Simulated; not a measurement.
# FeSb: parallel and opposed starts, part 2 of 2

A self-consistent run ends on one state, which hangs on the start. Several orders of FeSb are therefore started and their energies compared.

Plane-wave spin-polarised DFT; first run at r²SCAN; each input names its own settings.

So far, largest site moment (μB): step 2 (start 1: ferro ++) 2.50; step 3 (order 2, typed as antiferro q=(0,0,1/2) +−+−) 2.39.

The database entry behind the starting cell differs from later determinations by our own check (0.1 to 0.3 % short, probably kX units), so it need not match the best structure at ambient conditions.

In doubt: couplings from runs with rigid moments are approximate, which bears on exchange couplings and what follows from them.

## 4. Start 3: antiferro +−

Level of this step: r²SCAN; plane-wave spin-polarised DFT, collinear, default PAW files, self-consistent single point.

A self-consistent run from these starting moments shows which magnetic state they lead to.

input.yaml

```yaml
crystal:
  lattice:
    - [4.06, 0.0, 0.0]
    - [-2.03, 3.5160631394, 0.0]
    - [0.0, 0.0, 5.13]
  atoms:
    - { symbol: Fe, position: [0.0, 0.0, 0.0], spin: 2.8 }
    - { symbol: Fe, position: [0.0, 0.0, 0.5], spin: -2.8 }
    - { symbol: Sb, position: [0.3333333333, 0.6666666667, 0.25] }
    - { symbol: Sb, position: [0.6666666667, 0.3333333333, 0.75] }
magnetization:
  spin_polarized: true
kpoints:
  mp_grid: { grid: [10, 10, 8] }
hamiltonian:
  xc: r2scan
scf:
  occupations: { method: fermi_dirac, width: 0.1 }
  lower_state_search: "off"
checkpoint:
  write: ground.run
  compress: false
  write_wavefunctions: false
  write_every: 100000
```

Launch:

```console
$ dft run input.yaml --threads 2 --pin off --max-ram 5120MiB --backend cpu --events-out ev --progress --plain --runs-dir out
```

Numbers of over 12 decimals in the logs are rounded to 6 here.

Log:

```text
[...]
Crystal: 4 atoms, lattice volume = 73.232 Å³
Basis set: ecut = 500 eV, 1861 PW (Γ), exchange–correlation on 120×120×160 points (64 copies of the dense FFT grid, shifted against one another)
Bands: 41, of which v1, the nominal top of the filled ones, is band 31 counted from 1 (30 counted from 0)
Symmetry: 12 space group operations
[...]
k-points: 94 of 800
[...]
Absolute magnetization: 5.1957 μB (∫|ρ↑−ρ↓|, with the PAW one-centre terms)
[...]
Per-site moments (μB) at R_I (Å): [(2.379983, 1.0580625), (-2.379978, 1.0580625), (-1.3622438446855962e-6, 1.102181), (-1.3622438448156718e-6, 1.102181)]
Free energy (F): -21969.229118 eV
[...]
Internal energy: -21969.141752 eV  (E = F + TS)
E sigma→0 (E₀):  -21969.185435 eV
Entropy (-TS):   -0.087366 eV (-21.842 meV/atom)
Fermi energy:    14.688741 eV
[...]
[key lines of the parts left out:]
SCF converged after 20 iterations
Magnetization: 0.0000 μB (31.0000 up, 31.0000 down)
```

It took 57 s on 2 threads of Arm Neoverse V2, shared host; peak memory 0.85 GiB; 1.9 min of CPU time.

Site moment by atom:

```csv
atom,site moment (μB)
Fe1,2.38
Fe2,-2.38
Sb3,0.00
Sb4,0.00
```

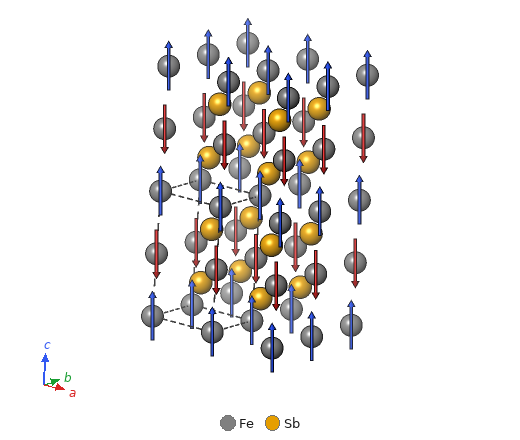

Site moment as arrows, the longest 2.38 μB. Up and down stand for the sign. Arrows give size and sign along the axis of quantisation, drawn up and down the page. The two directions have two colours. 2×2×2 cells are drawn. Some periodic images of atoms are drawn too.

The run ends antiferromagnetic, with moments up to 2.38 μB, 59.7 meV an atom above the first run in free energy.

## 5. Run 4 (antiferro q=(0,1/2,0) +−+−)

The cell is doubled to 8 atoms to hold this order.

input.yaml, the sections that differ from step 4:

```yaml
crystal:
  lattice:
    - [4.06, 0.0, 0.0]
    - [-4.06, 7.0321262788, 0.0]
    - [0.0, 0.0, 5.13]
  atoms:
    - { symbol: Fe, position: [0.0, 0.0, 0.0], spin: 2.8 }
    - { symbol: Fe, position: [0.0, 0.5, 0.0], spin: -2.8 }
    - { symbol: Fe, position: [0.0, 0.0, 0.5], spin: 2.8 }
    - { symbol: Fe, position: [0.0, 0.5, 0.5], spin: -2.8 }
    - { symbol: Sb, position: [0.3333333333, 0.3333333334, 0.25] }
    - { symbol: Sb, position: [0.3333333333, 0.8333333333, 0.25] }
    - { symbol: Sb, position: [0.6666666667, 0.1666666666, 0.75] }
    - { symbol: Sb, position: [0.6666666667, 0.6666666666, 0.75] }
kpoints:
  mp_grid: { grid: [10, 5, 8] }
# magnetization, hamiltonian, scf, checkpoint: as in step 4
```

Log:

```text
[...]
Crystal: 8 atoms, lattice volume = 146.464 Å³
Basis set: ecut = 500 eV, 3725 PW (Γ), exchange–correlation on 120×240×160 points (64 copies of the dense FFT grid, shifted against one another)
Bands: 82, of which v1, the nominal top of the filled ones, is band 62 counted from 1 (61 counted from 0)
Symmetry: 8 space group operations
[...]
k-points: 90 of 400
[...]
Per-site moments (μB) at R_I (Å): [(2.455316, 1.0580625), (-2.455313, 1.0580625), (2.455316, 1.0580625), (-2.455313, 1.0580625), (0.020405, 1.102181), (-0.020407, 1.102181), (-0.020407, 1.102181), (0.020405, 1.102181)]
Free energy (F): -43939.308915 eV
[...]
Internal energy: -43939.088763 eV  (E = F + TS)
E sigma→0 (E₀):  -43939.198839 eV
Entropy (-TS):   -0.220152 eV (-27.519 meV/atom)
Fermi energy:    14.537434 eV
[...]
[key lines of the parts left out:]
SCF converged after 24 iterations
Magnetization: 0.0000 μB (62.0000 up, 62.0000 down)
```

Run time: 3.3 min. Hardware: 2 threads; peak memory 2 GiB; 6.6 min of CPU time.

The run ends antiferromagnetic, with moments up to 2.46 μB, 46.7 meV an atom below the first run in free energy.

## 6. Ranking

Lowest of the starts tried; no proof of the ground state. Ranking, by row:

```csv
typed order,final state,order kept,energy over the lowest (meV an atom),energy (meV a magnetic atom),largest moment (μB),net moment (μB a cell),atoms
"antiferro q=(0,1/2,0) +-+-",antiferromagnetic,yes,0,0,2.455,0,8
ferro ++,ferromagnetic,yes,46.65,93.3,2.496,4.633,4
"antiferro q=(0,0,1/2) +-+-",antiferromagnetic,yes,79.98,160,2.388,0,8
antiferro +-,antiferromagnetic,yes,106.3,212.7,2.38,0,4
```

## 7. Check by the couplings

Couplings from a run on the lowest state (rigid moments), the nearest shells, then any above a tenth of the largest J:

```csv
pair,distance (Å),mean J (meV),range within the shell (meV)
Fe–Fe,2.56,53.6,0
Fe–Fe,4.06,-10.0,0.71
Fe–Fe,4.80,-0.581,1.3
Fe–Fe,5.13,-0.112,0
Fe–Fe,6.54,-1.50,1.4
Fe–Fe,7.03,0.210,0.39
Fe–Fe,7.49,0.484,0.20
Fe–Fe,7.70,-0.169,0
```

With E = −Σ J e·e over ordered pairs, summed pair by pair out to 8.70 Å, the orders cost (meV a magnetic atom):

```csv
typed order,self-consistent,from the couplings
"antiferro q=(0,1/2,0) +-+-",0.0,0.0
ferro ++,93.3,104.8
"antiferro q=(0,0,1/2) +-+-",160.0,181.3
antiferro +-,212.7,308.7
```

## 8. Summary of results

| Quantity | Value |
| --- | --- |
| lowest state found | antiferromagnetic (typed antiferro q=(0,1/2,0) +−+−) |
| largest site moment in that state | 2.46 μB |
| net moment a cell in that state | 0 μB |
| next state | ferromagnetic, 93.3 meV a magnetic atom higher |

Of the runs that finished, the antiferromagnetic state from the start «antiferro q=(0,1/2,0) +−+−» lies lowest, with moments up to 2.46 μB, 93 meV a magnetic atom below the next, a ferromagnetic state. The moments on Fe change by no more than 5 % between the orders, so they keep their size. A coupling run on the lowest state with moments reads a negative rotation (-98 meV a cell at q = (0.29, -0.29, 0.00) of its cell, a point of a coarse mesh), so another order, collinear or not, may lie lower; for orders in the ranking the self-consistent energies outweigh this reading. The couplings rank the orders as the self-consistent runs do; the largest miss is 96.0 meV, on an order at 213 meV.

What this leaves open: Only free energies at a smearing of 0.1 eV are compared; with states at the Fermi level the differences shift at zero width. Only 4 distinct end states were reached, which is no proof of the ground state: further patterns and wavevectors are not in the ranking. The cell is a database entry; whether it is the phase that this substance takes at low temperature was not checked, so the results belong to this structure alone. The program's own search for lower states was off in the run that this rests on.

[Logs and program files are shortened in this print: banners, set-up blocks, solver, clock and traceback lines can be left out without a mark of their own.]

[Logs are printed without paths, hosts, clocks, repeated set-up lines and the standing remarks that a program may print on its own settings, such as how far it seeks lower states.]

[Hosts, paths, dates, database ids (printed as entryN), source tags and the programs' standing remarks are cut or masked in the printed files.]

[Where a cell is said to come from a database of computed structures, the database is the Materials Project.]
